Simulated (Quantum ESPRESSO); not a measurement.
# Angle-resolved view of the (100) face of fcc Cu (8-atom slab), part 3 of 4

How far below the vacuum do the levels of the (100) face of fcc Cu (8-atom slab) lie, and where along the normal do they sit?

From the literature, measured:
- Work function, clean Cu(100) surface: 4.65 eV (UPS (He I) secondary electron cut-off, normal emission; single crystal cleaned by Ar+ bombardment and annealing in UHV). “Self-assembly of the chiral donor-acceptor molecule DCzDCN on Cu(100)”, 2023, arxiv:2310.19534.
- Work function, bare Cu(100) surface: 4.73 eV (clean single crystal surface, literature value; cited literature value, quoted in passing; measurement method and temperature not given). Quoted in “Contrasting Mechanisms for Photodissociation of Methyl Halides Adsorbed on Thin Films of C6H6 and C6F6”, 2021, arxiv:2101.10381.

Quantum ESPRESSO 7.5; DFT, PBEsol, plane waves, ultrasoft GBRV pseudopotentials, scalar-relativistic.

So far, work function, upper face (eV): step 4 (planar potential and vacuum level) 4.65.

## 5. Projected DOS and spectra

projwfc.x splits the states by atom and shell, which the spectra need, since each shell has its own cross section.

Contents of projwfc.in:

```
&projwfc
  prefix = 'pes'
  outdir = './tmp'
  filpdos = 'pes'
  ngauss = 0
  degauss = 0.01102
  DeltaE = 0.05
  Emin = -23.47
  Emax = 18.53
/
```

The run is started by

```bash
$ OMP_NUM_THREADS=1 mpirun -n 4 projwfc.x -in projwfc.in > projwfc.out
```

Output:

```text
[banner, memory and clock lines left out]
Program PROJWFC v.7.5 starts

          URL

     ./tmp/pes.save/

     IMPORTANT: XC functional enforced from input :
     Exchange-correlation= PBESOL
                           (   1   4  10   8   0   0   0)
     Any further DFT definition will be discarded
     Please, verify this is what you really want

     negative rho (up, down):  7.262E-05 0.000E+00

     Gaussian broadening (read from input): ngauss,degauss=   0    0.011020

     Calling projwave ....
     one sub-group per band group will be used

     linear algebra parallelized on   4 procs

  Problem Sizes
  natomwfc =          104
  nx       =           52
  nbnd     =           84
  nkstot   =           36
  npwx     =         1306
  nkb      =          144

     Atomic states used for projection
     (read from pseudopotential files):

     state #   1: atom   1 (Cu ), wfc  1 (l=0 m= 1)
     state #   2: atom   1 (Cu ), wfc  2 (l=1 m= 1)
     state #   3: atom   1 (Cu ), wfc  2 (l=1 m= 2)
     state #   4: atom   1 (Cu ), wfc  2 (l=1 m= 3)
     state #   5: atom   1 (Cu ), wfc  3 (l=2 m= 1)
     state #   6: atom   1 (Cu ), wfc  3 (l=2 m= 2)
     state #   7: atom   1 (Cu ), wfc  3 (l=2 m= 3)
     state #   8: atom   1 (Cu ), wfc  3 (l=2 m= 4)
     state #   9: atom   1 (Cu ), wfc  3 (l=2 m= 5)
     state #  10: atom   1 (Cu ), wfc  4 (l=0 m= 1)
     state #  11: atom   1 (Cu ), wfc  5 (l=1 m= 1)
     state #  12: atom   1 (Cu ), wfc  5 (l=1 m= 2)
     state #  13: atom   1 (Cu ), wfc  5 (l=1 m= 3)
     state #  14: atom   2 (Cu ), wfc  1 (l=0 m= 1)
     state #  15: atom   2 (Cu ), wfc  2 (l=1 m= 1)
     state #  16: atom   2 (Cu ), wfc  2 (l=1 m= 2)
[...]
state #  97: atom   8 (Cu ), wfc  3 (l=2 m= 2)
     state #  98: atom   8 (Cu ), wfc  3 (l=2 m= 3)
     state #  99: atom   8 (Cu ), wfc  3 (l=2 m= 4)
     state # 100: atom   8 (Cu ), wfc  3 (l=2 m= 5)
     state # 101: atom   8 (Cu ), wfc  4 (l=0 m= 1)
     state # 102: atom   8 (Cu ), wfc  5 (l=1 m= 1)
     state # 103: atom   8 (Cu ), wfc  5 (l=1 m= 2)
     state # 104: atom   8 (Cu ), wfc  5 (l=1 m= 3)

 k =   0.0000000000  0.0000000000  0.0000000000
==== e(   1) =  -105.78735 eV ====
     psi = 0.470*[#  14]+0.470*[#  79]+0.011*[#  27]+0.011*[#  66]+0.007*[#  37]
          +0.007*[#  76]+0.007*[#  11]+0.007*[# 102]+0.002*[#  10]+0.002*[# 101]
          +0.001*[#  36]+0.001*[#  75]
    |psi|^2 = 1.000
==== e(   2) =  -105.78735 eV ====
     psi = 0.470*[#  14]+0.470*[#  79]+0.011*[#  27]+0.011*[#  66]+0.008*[#  37]
          +0.008*[#  76]+0.007*[#  11]+0.007*[# 102]+0.002*[#  10]+0.002*[# 101]
          +0.002*[#  50]+0.002*[#  63]
    |psi|^2 = 1.000
==== e(   3) =  -105.75014 eV ====
     psi = 0.445*[#  27]+0.445*[#  66]+0.027*[#  40]+0.027*[#  53]+0.011*[#  14]
          +0.011*[#  79]+0.008*[#  24]+0.008*[#  89]+0.002*[#  50]+0.002*[#  63]
          +0.002*[#  49]+0.002*[#  62]+0.002*[#  37]+0.002*[#  76]+0.001*[#  23]
          +0.001*[#  88]
    |psi|^2 = 1.000
==== e(   4) =  -105.74975 eV ====
     psi = 0.453*[#  27]+0.453*[#  66]+0.013*[#  40]+0.013*[#  53]+0.013*[#  50]
          +0.013*[#  63]+0.012*[#  14]+0.012*[#  79]+0.007*[#  24]+0.007*[#  89]

    |psi|^2 = 1.000
==== e(   5) =  -105.72408 eV ====
     psi = 0.451*[#  40]+0.451*[#  53]+0.027*[#  27]+0.027*[#  66]+0.010*[#  50]
          +0.010*[#  63]+0.010*[#  37]+0.010*[#  76]+0.002*[#  36]+0.002*[#  75]

    |psi|^2 = 1.000
==== e(   6) =  -105.71506 eV ====
     psi = 0.472*[#  40]+0.472*[#  53]+0.016*[#  27]+0.016*[#  66]+0.005*[#  37]
          +0.005*[#  76]+0.004*[#  50]+0.004*[#  63]+0.001*[#  49]+0.001*[#  62]

    |psi|^2 = 1.000
==== e(   7) =  -105.28876 eV ====
     psi = 0.487*[#   1]+0.487*[#  92]+0.010*[#  24]+0.010*[#  89]+0.002*[#  23]
          +0.002*[#  88]
    |psi|^2 = 1.000
==== e(   8) =  -105.28876 eV ====
     psi = 0.487*[#   1]+0.487*[#  92]+0.010*[#  24]+0.010*[#  89]+0.002*[#  23]
          +0.002*[#  88]
    |psi|^2 = 1.000
==== e(   9) =   -63.35359 eV ====
     psi = 0.303*[#  15]+0.303*[#  80]+0.156*[#  28]+0.156*[#  67]+0.037*[#  41]
          +0.037*[#  54]+0.001*[#   2]+0.001*[#  93]+0.001*[#  37]+0.001*[#  76]

    |psi|^2 = 1.000
==== e(  10) =   -63.35157 eV ====
     psi = 0.342*[#  15]+0.342*[#  80]+0.144*[#  28]+0.144*[#  67]+0.011*[#  41]
          +0.011*[#  54]+0.001*[#   2]+0.001*[#  93]+0.001*[#  37]+0.001*[#  76]

    |psi|^2 = 1.000
==== e(  11) =   -63.31041 eV ====
     psi = 0.254*[#  41]+0.254*[#  54]+0.153*[#  15]+0.153*[#  80]+0.090*[#  28]
          +0.090*[#  67]+0.001*[#  50]+0.001*[#  63]
    |psi|^2 = 1.000
==== e(  12) =   -63.30352 eV ====
     psi = 0.227*[#  16]+0.227*[#  17]+0.227*[#  81]+0.227*[#  82]+0.022*[#  29]
          +0.022*[#  30]+0.022*[#  68]+0.022*[#  69]+0.001*[#  42]+0.001*[#  43]
          +0.001*[#  55]+0.001*[#  56]
    |psi|^2 = 1.000
==== e(  13) =   -63.30352 eV ====
     psi = 0.227*[#  16]+0.227*[#  17]+0.227*[#  81]+0.227*[#  82]+0.022*[#  29]
          +0.022*[#  30]+0.022*[#  68]+0.022*[#  69]+0.001*[#  42]+0.001*[#  43]
          +0.001*[#  55]+0.001*[#  56]
    |psi|^2 = 1.000
==== e(  14) =   -63.30345 eV ====
     psi = 0.228*[#  16]+0.228*[#  17]+0.228*[#  81]+0.228*[#  82]+0.021*[#  29]
          +0.021*[#  30]+0.021*[#  68]+0.021*[#  69]
    |psi|^2 = 1.000
==== e(  15) =   -63.30345 eV ====
     psi = 0.228*[#  16]+0.228*[#  17]+0.228*[#  81]+0.228*[#  82]+0.021*[#  29]
          +0.021*[#  30]+0.021*[#  68]+0.021*[#  69]
    |psi|^2 = 1.000
==== e(  16) =   -63.29361 eV ====
     psi = 0.263*[#  28]+0.263*[#  67]+0.147*[#  15]+0.147*[#  80]+0.088*[#  41]
          +0.088*[#  54]
    |psi|^2 = 1.000
[...]
+0.067*[#  43]+0.067*[#  55]+0.067*[#  56]+0.020*[#  16]+0.020*[#  17]
          +0.020*[#  81]+0.020*[#  82]
[...]
+0.067*[#  43]+0.067*[#  55]+0.067*[#  56]+0.020*[#  16]+0.020*[#  17]
          +0.020*[#  81]+0.020*[#  82]
[...]
+0.025*[#  43]+0.025*[#  55]+0.025*[#  56]+0.021*[#  16]+0.021*[#  17]
          +0.021*[#  81]+0.021*[#  82]
[...]
+0.025*[#  43]+0.025*[#  55]+0.025*[#  56]+0.021*[#  16]+0.021*[#  17]
          +0.021*[#  81]+0.021*[#  82]
[...]
+0.040*[#  80]
[...]
+0.066*[#  30]+0.066*[#  68]+0.066*[#  69]+0.002*[#  16]+0.002*[#  17]
          +0.002*[#  81]+0.002*[#  82]
[...]
+0.002*[#  81]+0.002*[#  82]
[...]
+0.007*[#  80]
[...]
+0.025*[#  30]+0.025*[#  68]+0.025*[#  69]
[...]
+0.025*[#  30]+0.025*[#  68]+0.025*[#  69]
[...]
+0.114*[#  86]+0.018*[#   8]+0.018*[#  99]
[...]
+0.045*[#  99]+0.031*[#  47]+0.031*[#  60]
[...]
+0.078*[#  99]
[...]
+0.107*[#  86]+0.106*[#   8]+0.106*[#  99]
[...]
+0.100*[#  60]+0.006*[#  21]+0.006*[#  86]
[...]
+0.054*[#  73]+0.025*[#  21]+0.025*[#  86]
[...]
+0.006*[#  98]
[...]
+0.006*[#  98]
[...]
+0.067*[#  73]+0.009*[#  47]+0.009*[#  60]
[...]
+0.017*[#  59]
[...]
+0.017*[#  59]
[...]
+0.109*[#  73]+0.097*[#  47]+0.097*[#  60]
[...]
+0.001*[#  78]
[...]
+0.001*[#  78]
[...]
+0.004*[#  11]+0.004*[# 102]
[...]
+0.053*[#  98]
[...]
+0.053*[#  98]
[...]
+0.001*[#  36]+0.001*[#  75]+0.001*[#  83]
[...]
+0.137*[#  87]+0.011*[#   9]+0.011*[# 100]
[...]
+0.032*[#  61]+0.022*[#   9]+0.022*[# 100]
[...]
+0.002*[#  50]+0.002*[#  63]+0.002*[#  49]+0.002*[#  62]
[...]
+0.001*[#  51]+0.001*[#  52]+0.001*[#  64]+0.001*[#  65]
[...]
+0.001*[#  51]+0.001*[#  52]+0.001*[#  64]+0.001*[#  65]
[...]
+0.139*[#  74]+0.040*[#   9]+0.040*[# 100]
[...]
+0.002*[#  14]+0.002*[#  79]+0.001*[#  40]+0.001*[#  53]
[...]
+0.002*[#  14]+0.002*[#  79]+0.002*[#  49]+0.002*[#  62]
[...]
+0.003*[#   5]+0.003*[#  96]
[...]
+0.005*[#  23]+0.005*[#  88]+0.001*[#  10]+0.001*[# 101]
[...]
k =   0.0000000000  0.0714285714  0.0000000000
[...]
+0.001*[#  50]+0.001*[#  63]
[...]
+0.021*[#  68]+0.021*[#  69]+0.009*[#  41]+0.009*[#  54]
[...]
+0.006*[#  29]+0.006*[#  30]+0.006*[#  68]+0.006*[#  69]
[...]
+0.005*[#  42]+0.005*[#  43]+0.005*[#  55]+0.005*[#  56]
[...]
+0.029*[#  41]+0.029*[#  54]+0.005*[#  15]+0.005*[#  80]
[...]
+0.004*[#  41]+0.004*[#  54]+0.001*[#  15]+0.001*[#  80]
[...]
psi = 0.249*[#   3]+0.249*[#   4]+0.249*[#  94]+0.249*[#  95]
[...]
psi = 0.249*[#   3]+0.249*[#   4]+0.249*[#  94]+0.249*[#  95]
[...]
psi = 0.249*[#   3]+0.249*[#   4]+0.249*[#  94]+0.249*[#  95]
[...]
psi = 0.249*[#   3]+0.249*[#   4]+0.249*[#  94]+0.249*[#  95]
[...]
psi = 0.496*[#   2]+0.496*[#  93]+0.002*[#  15]+0.002*[#  80]
[...]
psi = 0.496*[#   2]+0.496*[#  93]+0.002*[#  15]+0.002*[#  80]
[...]
+0.003*[#  24]+0.003*[#  89]+0.001*[#   1]+0.001*[#  92]
[...]
+0.002*[#   6]+0.002*[#   7]+0.002*[#  97]+0.002*[#  98]
[...]
k =   0.0000000000  0.1428571429  0.0000000000
[...]
psi = 0.249*[#   3]+0.249*[#   4]+0.249*[#  94]+0.249*[#  95]
[...]
psi = 0.249*[#   3]+0.249*[#   4]+0.249*[#  94]+0.249*[#  95]
[...]
psi = 0.249*[#   3]+0.249*[#   4]+0.249*[#  94]+0.249*[#  95]
[...]
psi = 0.249*[#   3]+0.249*[#   4]+0.249*[#  94]+0.249*[#  95]
[...]
psi = 0.496*[#   2]+0.496*[#  93]+0.002*[#  15]+0.002*[#  80]
[...]
psi = 0.496*[#   2]+0.496*[#  93]+0.002*[#  15]+0.002*[#  80]
[...]
+0.004*[#  99]+0.003*[#  18]+0.003*[#  83]
[...]
+0.001*[#  39]+0.001*[#  77]+0.001*[#  78]
[...]
+0.001*[#  21]+0.001*[#  86]
[...]
+0.001*[#  58]+0.001*[#  59]
[...]
+0.001*[#  37]+0.001*[#  76]
[...]
+0.004*[#  58]+0.004*[#  59]
[...]
+0.001*[#  79]+0.001*[#  84]+0.001*[#  85]
[...]
+0.001*[# 104]
[...]
+0.001*[#  90]+0.001*[#  91]
[...]
+0.002*[#  96]+0.
[... cut ...]
]+0.048*[#  32]+0.048*[#  33]
[...]
+0.001*[#  26]+0.001*[#  90]+0.001*[#  91]
[...]
+0.001*[#  35]+0.001*[#  74]+0.001*[#  83]+0.001*[#  10]
[...]
+0.001*[#  90]+0.001*[#  91]
[...]
+0.001*[#  36]+0.001*[#  75]+0.001*[#  31]+0.001*[#  70]
[...]
+0.001*[#  59]+0.001*[#  62]+0.001*[#  70]
[...]
+0.001*[#  83]
[...]
+0.003*[#  51]+0.003*[#  52]+0.003*[#  64]+0.003*[#  65]
[...]
+0.001*[#  99]
[...]
+0.001*[#  10]
[...]
+0.001*[#  89]
[...]
+0.001*[#  35]+0.001*[#  74]
[...]
+0.027*[#   9]+0.027*[# 100]+0.002*[#  10]+0.002*[# 101]
[...]
+0.001*[#   7]+0.001*[#  97]+0.001*[#  98]
[...]
+0.001*[#  59]
[...]
+0.001*[#  32]+0.001*[#  33]+0.001*[#  71]+0.001*[#  72]
[...]
+0.001*[# 100]+0.001*[# 103]+0.001*[# 104]
[...]
|psi|^2 = 0.997
==== e(  68) =     4.96007 eV ====
     psi = 0.476*[#  47]+0.476*[#  60]+0.013*[#  34]+0.013*[#  73]+0.004*[#  45]
          +0.004*[#  46]+0.004*[#  58]+0.004*[#  59]
    |psi|^2 = 0.998
==== e(  69) =     4.96601 eV ====
     psi = 0.348*[#  47]+0.348*[#  60]+0.052*[#  34]+0.052*[#  73]+0.022*[#  21]
[...]
+0.003*[#   6]+0.003*[#   7]+0.003*[#  97]+0.003*[#  98]
    |psi|^2 = 0.998
==== e(  70) =     5.01413 eV ====
     psi = 0.081*[#  45]+0.081*[#  46]+0.081*[#  58]+0.081*[#  59]+0.074*[#  34]
[...]
+0.002*[# 104]
    |psi|^2 = 0.998
==== e(  71) =     5.28984 eV ====
     psi = 0.442*[#   8]+0.442*[#  99]+0.010*[#  21]+0.010*[#  86]+0.010*[#  19]
[...]
+0.002*[#  12]+0.002*[#  13]+0.002*[# 103]+0.002*[# 104]
    |psi|^2 = 0.998
==== e(  72) =     5.30633 eV ====
     psi = 0.417*[#   8]+0.417*[#  99]+0.015*[#  19]+0.015*[#  20]+0.015*[#  84]
[...]
+0.001*[# 104]
    |psi|^2 = 0.998
==== e(  73) =     6.90756 eV ====
     psi = 0.068*[#  51]+0.068*[#  52]+0.068*[#  64]+0.068*[#  65]+0.056*[#  38]
[...]
+0.001*[#   5]+0.001*[#  96]
    |psi|^2 = 0.999
==== e(  74) =     7.74170 eV ====
     psi = 0.065*[#  25]+0.065*[#  26]+0.065*[#  90]+0.065*[#  91]+0.047*[#  38]
[...]
+0.007*[# 100]+0.006*[#  32]+0.006*[#  33]+0.006*[#  71]+0.006*[#  72]
          +0.003*[#  50]+0.003*[#  63]+0.002*[#  49]+0.002*[#  62]+0.002*[#   5]
          +0.002*[#  18]+0.002*[#  83]+0.002*[#  96]+0.002*[#  48]+0.002*[#  61]
          +0.002*[#  31]+0.002*[#  70]+0.001*[#  37]+0.001*[#  76]
    |psi|^2 = 0.999
==== e(  75) =     8.71741 eV ====
     psi = 0.088*[#  51]+0.088*[#  52]+0.088*[#  64]+0.088*[#  65]+0.072*[#  38]
          +0.072*[#  39]+0.072*[#  77]+0.072*[#  78]+0.043*[#  25]+0.043*[#  26]
          +0.043*[#  90]+0.043*[#  91]+0.017*[#  12]+0.017*[#  13]+0.017*[# 103]
          +0.017*[# 104]+0.015*[#  47]+0.015*[#  60]+0.012*[#  34]+0.012*[#  73]
          +0.007*[#  21]+0.007*[#  86]+0.005*[#   6]+0.005*[#   7]+0.005*[#  97]
          +0.005*[#  98]+0.004*[#   8]+0.004*[#  99]+0.003*[#  19]+0.003*[#  20]
          +0.003*[#  84]+0.
```

The job ended after 3.5 s (4 MPI ranks of Intel Xeon Platinum 8488C (Sapphire Rapids), shared host; 14 s of CPU time).

This step gave:

| Item | Value |
| --- | --- |
| zero of energy | Fermi level |
| share of occupied states in no projected shell | 0.0074 of the occupied states in the window |
| DOS at the Fermi level | 2.272 states/eV/cell |

The DOS has structure finer than the step of the table below, so its rows give means over 1 eV, whole bins alone (the curve runs from -11.3 to 4.23 eV). Peaks (eV: height): total -1.7: 36.3; Cu 3d -1.7: 35.4; Cu 4p -4.3: 1.88, -3.2: 1.97, 1.5: 1.75, 2.6: 1.75; Cu 4s -7.6: 0.542, -6.3: 0.679, -5.0: 1.35, 3.6: 0.773.

The DOS by E, zero at the Fermi level; means over each step; values in states/eV/cell:

```csv
E (eV),total,Cu 3d,Cu 4p,Cu 4s
-10,0.00970,0,9.3e-4,0.00875
-9,0.372,0.00117,0.0982,0.273
-8,0.761,0.0132,0.323,0.425
-7,1.13,0.0684,0.549,0.507
-6,1.90,0.378,0.844,0.668
-5,6.42,3.97,1.26,1.12
-4,15.8,13.5,1.64,0.459
-3,23.9,22.0,1.51,0.132
-2,29.7,28.6,0.800,0.152
-1,6.53,5.65,0.659,0.198
0,2.57,1.19,1.10,0.265
1,2.37,0.761,1.35,0.253
2,2.06,0.477,1.38,0.183
3,1.82,0.350,1.21,0.241
```

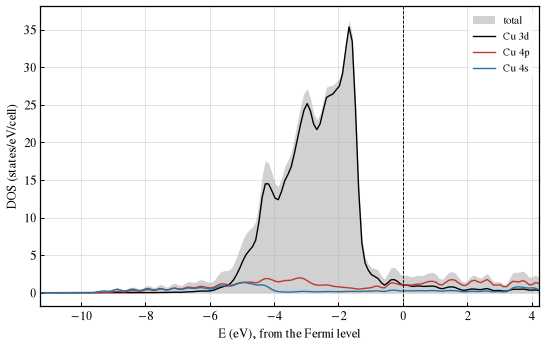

DOS, plotted against E.

This run's widths, added to any smearing of the DOS itself: Gaussian 0.6 eV, Lorentzian 0.1 eV plus 0.08 an eV of depth. Intensity against binding energy, zero at the Fermi level; values in % of the maximum within 13 eV:

```csv
binding energy (eV),21.2 eV,40.8 eV,1486.7 eV,5950 eV,8047.8 eV
0,5.20,4.72,5.48,7.91,9.66
2,99.2,98.8,99.3,99.4,99.4
4,45.1,37.6,48.0,55.3,60.4
6,3.96,3.09,4.98,14.6,22.0
8,0.848,0.673,1.35,6.88,11.2
10,0.334,0.285,0.431,1.42,2.19
```

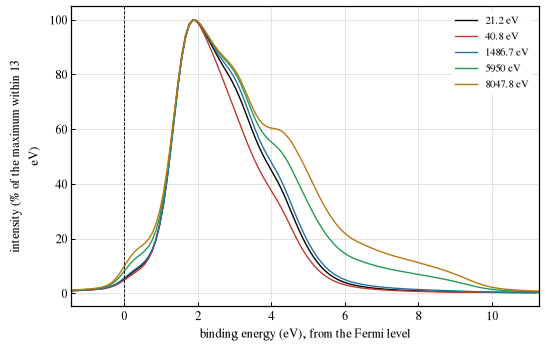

Intensity against binding energy.

Maxima picked by a test of local sharpness, so broad peaks and shoulders can be missing; peaks within 0.45 eV of a curve's cut are left out. Valence peaks, by row:

```csv
photon energy (eV),binding energy (eV),height (% of the maximum within 13 eV),main shell,its share (%)
21.2,1.899,100,Cu 3d,99.74
40.8,1.899,100,Cu 3d,99.94
1487,1.899,100,Cu 3d,99.53
5950,1.899,100,Cu 3d,96.36
8048,1.899,100,Cu 3d,94.1
```

Shapes are the site's partial DOS without matrix elements, which overweights lines from ligand s bands. Intensity, Cu L-alpha against emission energy less the core level's binding energy, zero at the Fermi level; read off at these points:

```csv
emission energy less the core level's binding energy (eV),"intensity, Cu L-alpha (% of the unpolarised maximum)"
-11.0,0.680
-10.5,0.779
-10.0,0.902
-9.5,1.06
-9.0,1.27
-8.5,1.54
-8.0,1.94
-7.5,2.51
-7.0,3.40
-6.5,4.86
-6.0,7.51
-5.5,12.8
-5.0,23.1
-4.5,38.6
-4.0,53.7
-3.5,68.9
-3.0,84.9
-2.5,93.7
-2.0,99.9
-1.5,80.5
-1.0,35.6
-0.5,17.7
0.0,10.0
0.5,5.51
1.0,3.69
```

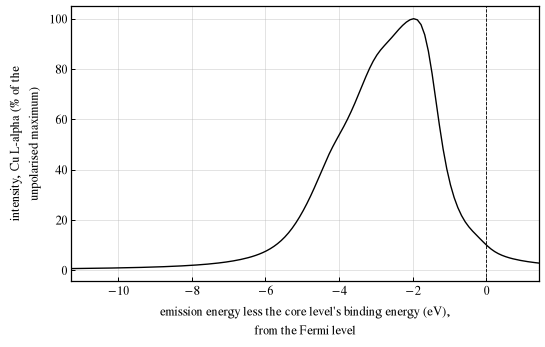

Intensity, Cu L-alpha against emission energy less the core level's binding energy.

Window up to 4.2 eV. Shell moments, by row:

```csv
element,shell,occupied states an atom,centre of occupied part (eV),rms width of occupied part (eV),centre up to the window's top (eV),rms width up to the window's top (eV)
Cu,4s,0.5106,-5.359,2.158,-3.432,3.94
Cu,4p,1.031,-3.898,2.073,-1.456,3.467
Cu,3d,9.373,-2.737,1.057,-2.601,1.311
```

Shapes are the site's partial DOS without matrix elements, which overweights lines from ligand s bands. Emission peaks, by row:

```csv
line,energy (eV),height (%)
Cu L-alpha,-1.949,100
```

[end of part 3 of 4]

[Logs are printed without paths, hosts, clocks, repeated set-up lines and the standing remarks that a program may print on its own settings, such as how far it seeks lower states.]

[Hosts, paths, dates, database ids (printed as entryN), source tags and the programs' standing remarks are cut or masked in the printed files.]

[Maps of the electrostatic potential energy from the unnamed code leave out the sawtooth potential of an applied field or a dipole correction, so their vacuum need not be flat; work functions include it.]
